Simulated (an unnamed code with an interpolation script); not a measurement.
# What G₀W₀ does to the density of states of Na₃Sb

Na₃Sb in the hexagonal space group P6₃/mmc, a = 5.355 Å and c = 9.496 Å. LDA levels and G₀W₀ quasiparticle levels, both computed with an electronic-structure code and interpolated to a dense mesh through Wannier functions; each level is drawn as a Gaussian (σ = 0.21 eV), and only the bands next to the gap are shown, the empty ones as far up as the interpolation can be trusted.

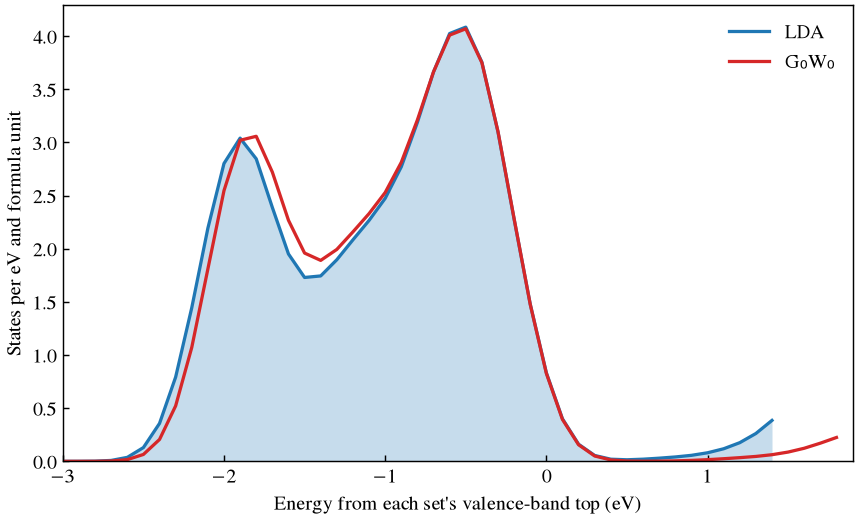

The quasiparticle correction widens the gap from 0.32 to 0.86 eV. The filled bands in the plot are 2.28 eV wide in LDA and 2.22 eV in G₀W₀. Spin–orbit coupling is left out; with Sb it would split and shift some states. With larger bases and denser meshes the G₀W₀ gap would still shift a little. It also depends on the LDA levels that it starts from.

Measured cost of this study's runs, whether or not they are used above (LDA, Na3Sb, 8 atoms, k-mesh 6×6×2, cutoff 420 eV), all on 1 × NVIDIA H100 80GB HBM3 (shared by up to 6 runs) with 2 threads of AMD EPYC 7R13 (Zen 3), shared host:

| run | empty bands | screening cutoff | frequencies | wall time |
| --- | --- | --- | --- | --- |
| SCF and Wannier overlaps | – | – | – | 42 s |
| G0W0 | 793 | 130 eV | contour deformation | 2.2 min |
